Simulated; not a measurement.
# Optical spectrum of MgH2O2 (model structure), level by level, part 2 of 2

Aim: to see which settings the spectrum of MgH2O2 (model structure) depends on, and what each costs. The cell was made here by substitution or stacking, whether or not such a phase is known.

DFT, PBE, plane-wave PAW, default files, scalar-relativistic, independent-particle optical response without local fields.

So far. Step 6 (Open boundary along the normal): The static polarisability stays at 0.634 Å, the least direct gap stays at 3.36 eV and the onset stays at 3.36 eV, at 2.0 times the base run's time.

### Step 7. Spin-orbit coupling

Does spin-orbit coupling matter here? It needs spinor wave functions, so it costs several times more.

This step: DFT, PBE, plane-wave PAW, default files, with spin-orbit coupling, independent-particle optical response without local fields.

The input, input.yaml:

```yaml
crystal:
  lattice:
    - [3.1850461998, -0.0212432131, 0.0]
    - [1.6107338602, 2.7478185895, 0.0]
    - [0.0, 0.0, 19.0]
  atoms:
    - { symbol: Mg, position: [0.2951375562, 0.3662858038, 0.5] }
    - { symbol: O, position: [-0.0381750281, 0.0329675357, 0.5544054156] }
    - { symbol: O, position: [0.6284558243, 0.6995983881, 0.4455945844] }
    - { symbol: H, position: [0.9616423071, 0.0330861194, 0.6051328591] }
    - { symbol: H, position: [0.6283372406, 0.6997810529, 0.3948671409] }
kpoints:
  mp_grid: { grid: [10, 10, 1] }
scf:
  occupations: { method: fixed }
hamiltonian:
  xc: pbe
  pseudopotentials: { kind: paw_fr }
magnetization:
  noncollinear: true
  spin_orbit: true
output:
  optics:
    e_range: [0, 10]
    de: 0.05
    sigma: 0.1
    nscf_kmesh: { grid: [15, 15, 1] }
    bands: { spectra_wanted_up_to: 10 }
```

The run is started by

```sh
dft run input.yaml --threads 4 --pin off --max-ram 8192MiB --backend cpu --events-out ev --progress --plain --runs-dir out
```

Numbers of over 12 decimals in the logs are rounded to 6 here.

Log:

```text
[...]
Crystal: 5 atoms, lattice volume = 166.937 Å³
Basis set: ecut = 420 eV, 3267 PW (Γ)
Bands: 34, of which v1, the nominal top of the filled ones, is band 24 counted from 1 (23 counted from 0)
[...]
k-points: 31 of 100 (time reversal used)
[...]
SCF 1 converged in 10 iterations: F = -3094.058103 eV  dr2 = 8.19e-13
[...]
SCF converged after 10 iterations
Magnetization: |M| = 0.0000 μB,  M = (+0.0000, +0.0000, +0.0000) μB
[...]
Free energy (F): -3094.058103 eV
[...]
Fermi energy:    -2.712307 eV
[...]
(head of the table of spectra)
# eps_inf(xx yy zz) = 1.419439 1.419451 1.444981
# eps_inf_bands = all
# eps_inf_summed_bands(xx yy zz) = 1.336198 1.336211 1.355545
# eps_inf_completed(xx yy zz) = 1.419439 1.419451 1.444981
# k_sum = mesh_cells
# eps2_relative_error = 0.0018
# eps_inf_relative_error = 0.0069
# f_sum_n_eff(xx yy zz) = 5.605714 5.605801 7.039918 of n_electrons = 24.000000
# f_sum_n_eff_momentum_only(xx yy zz) = 6.067554 6.067011 7.581015
# n_bands = 58
# n_bands_set_by = photon_energy
# valid_up_to_ev = 13.933209
# evaluated_top_ev = 90.200000
# all_electron_strengths = true
# band_completion = completed
# lanczos_steps = 11
# wanted_up_to_ev = 10.000000
# change_inside_cells = 0.0010 (estimated)
```

Elapsed: 35 s, on 4 threads of AMD EPYC 9R45 (Zen 5), shared host; peak memory 2 GiB; 2.3 min of CPU time.

Numbers from this step:

```
static polarisability along x                         : 0.6342 Å
onset (0.5 % absorbance, or the direct gap if higher) : 3.357 eV
strongest absorbance peak                             : 8.617 eV
peak absorbance                                       : 2.877 %
least direct gap on the mesh                          : 3.349 eV
bands summed                                          : 58
spectra valid up to                                   : 13.93 eV
electrons in the f-sum                                : 5.606
```

The absorbance of the free sheet has structure finer than the step of the table below, so its rows give means over 0.5 eV, whole bins alone (the curve runs from 0 to 10 eV). Peaks (eV: height): base run 3.50: 0.966, 6.45: 1.45, 8.60: 2.87; spin-orbit coupling 3.50: 0.965, 6.45: 1.45, 8.60: 2.87.

The runs together. The absorbance of the free sheet by photon energy; means over each step:

```csv
photon energy (eV),base run (%),spin-orbit coupling (%)
2.5,0,0
3.0,0.00434,0.00460
3.5,0.728,0.727
4.0,0.675,0.675
4.5,0.690,0.690
5.0,0.732,0.732
5.5,0.600,0.600
6.0,0.568,0.569
6.5,1.32,1.32
7.0,1.25,1.25
7.5,1.25,1.25
8.0,1.07,1.07
8.5,2.19,2.19
9.0,2.73,2.73
9.5,2.66,2.66
```

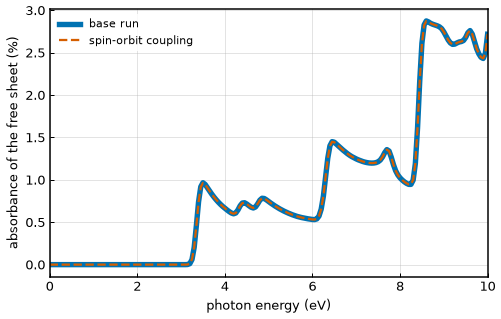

Absorbance of the free sheet against photon energy.

The static polarisability stays at 0.634 Å, the least direct gap goes from 3.36 to 3.35 eV, the onset stays at 3.36 eV and the strongest peak stays at 8.62 eV, at 4.4 times the base run's time.

### Step 8. Cutoff, 600 eV

The plane-wave cutoff bounds the basis of the wave functions.

This step: DFT, PBE, plane-wave PAW, default files, scalar-relativistic, independent-particle optical response without local fields.

Changes to input.yaml since step 7:

```diff
@@ -17,6 +17,5 @@
   xc: pbe
-  pseudopotentials: { kind: paw_fr }
-magnetization:
-  noncollinear: true
-  spin_orbit: true
+  pseudopotentials: { kind: paw }
+basis:
+  ecutwfc: 600
 output:
```

Log:

```text
[...]
Crystal: 5 atoms, lattice volume = 166.937 Å³
Basis set: ecut = 600 eV, 5595 PW (Γ)
Bands: 17, of which v1, the nominal top of the filled ones, is band 12 counted from 1 (11 counted from 0)
[...]
k-points: 31 of 100 (time reversal used)
[...]
SCF 1 converged in 9 iterations: F = -3094.035237 eV  dr2 = 4.39e-13
[...]
SCF converged after 9 iterations
Free energy (F): -3094.035237 eV
[...]
Fermi energy:    -2.724378 eV
[...]
(head of the table of spectra)
# eps_inf(xx yy zz) = 1.418694 1.418701 1.444969
# eps_inf_bands = all
# eps_inf_summed_bands(xx yy zz) = 1.341057 1.341060 1.362635
# eps_inf_completed(xx yy zz) = 1.418694 1.418701 1.444969
# k_sum = mesh_cells
# eps2_relative_error = 0.0015
# eps_inf_relative_error = 0.0074
# f_sum_n_eff(xx yy zz) = 5.827903 5.827573 7.305634 of n_electrons = 24.000000
# f_sum_n_eff_momentum_only(xx yy zz) = 6.253877 6.254103 7.810935
# n_bands = 30
# n_bands_set_by = photon_energy
# valid_up_to_ev = 14.330736
# evaluated_top_ev = 92.050000
# all_electron_strengths = true
# band_completion = completed
# lanczos_steps = 12
# wanted_up_to_ev = 10.000000
# change_inside_cells = 0.0010 (estimated)
```

Wall time 12 s (4 threads); peak memory 1.2 GiB; 48 s of CPU time.

Read-outs, printed or worked out from the files:

| Property | Result |
| --- | --- |
| static polarisability along x | 0.6331 Å |
| onset (0.5 % absorbance, or the direct gap if higher) | 3.362 eV |
| peak absorbance | 2.881 % |
| least direct gap on the mesh | 3.362 eV |
| bands summed | 30 |
| spectra valid up to | 14.33 eV |
| program's estimate of the k-sum error in Im epsilon | 0.15 % |
| electrons in the f-sum | 5.828 |

The absorbance of the free sheet has structure finer than the step of the table below, so its rows give means over 0.5 eV, whole bins alone (the curve runs from 0 to 10 eV). Peaks (eV: height): base run 3.50: 0.966, 6.45: 1.45, 8.60: 2.87; cutoff, 600 eV 3.50: 0.967, 6.45: 1.45, 8.60: 2.88.

The runs together. Table of absorbance of the free sheet by photon energy; means over each step:

```csv
photon energy (eV),base run (%),"cutoff, 600 eV (%)"
2.5,0,0
3.0,0.00434,0.00423
3.5,0.728,0.727
4.0,0.675,0.676
4.5,0.690,0.689
5.0,0.732,0.732
5.5,0.600,0.602
6.0,0.568,0.567
6.5,1.32,1.31
7.0,1.25,1.26
7.5,1.25,1.25
8.0,1.07,1.07
8.5,2.19,2.18
9.0,2.73,2.73
9.5,2.66,2.66
```

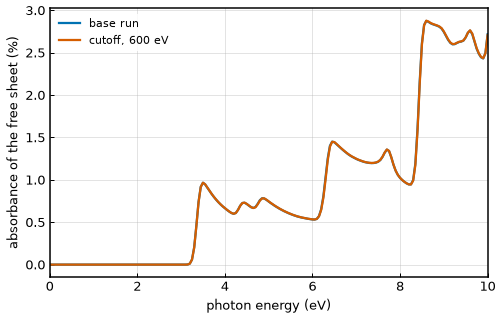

Absorbance of the free sheet, plotted against photon energy.

The static polarisability hardly moves (0.6337 to 0.6331 Å), the least direct gap stays at 3.36 eV, the onset stays at 3.36 eV and the strongest peak stays at 8.62 eV, at 1.6 times the base run's time.

### Step 9. Runs side by side

Missteps, static runs and runs along another axis are left out of this table.

Times are for 4 threads of AMD EPYC 9R45 (Zen 5), shared host. The runs compared:

```csv
no.,run,static polarisability along x (Å),least direct gap on the mesh (eV),"onset (0.5 % absorbance, or the direct gap if higher) (eV)",time,memory (GiB)
1,spectrum,0.6337,3.362,3.362,7.9 s,0.92
2,open boundary along the normal,0.6341,3.365,3.365,16 s,1.2
3,spin-orbit coupling,0.6342,3.349,3.357,35 s,2
4,"cutoff, 600 eV",0.6331,3.362,3.362,12 s,1.2
```

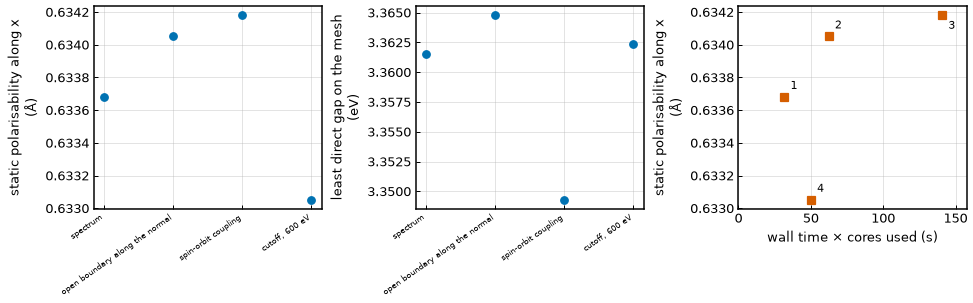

The series as plots; the last panel sets the first result against cost, with the runs numbered as in the table.

### Step 10. Summary of results

```
static polarisability along x                         : 0.634 Å
onset (0.5 % absorbance, or the direct gap if higher) : 3.36 eV
strongest absorbance peak                             : 8.62 eV
peak absorbance                                       : 2.88 %
```

The static polarisability changes by under 1 % in “cutoff, 600 eV”, “spin-orbit coupling” and “open boundary along the normal”. In the base run the highest peak of the absorbance is 2.9 % of normally incident light, at 8.62 eV (E ∥ x, up to 10 eV). Excitons and phonon-assisted transitions are missing, and so are local fields; PBE gaps are as a rule too small, which pulls the onset down and the polarisability up. In the base run ε includes the program's bounded estimate of what the bands above those summed add. In the base run the cell is 19.0 Å high, and the in-plane polarisability is (ε − 1) times that height over 4π; a run in another cell uses its own height.

[Logs are printed without paths, hosts, clocks, repeated set-up lines and the standing remarks that a program may print on its own settings, such as how far it seeks lower states.]

[Hosts, paths, dates, database ids (printed as entryN), source tags and the programs' standing remarks are cut or masked in the printed files.]
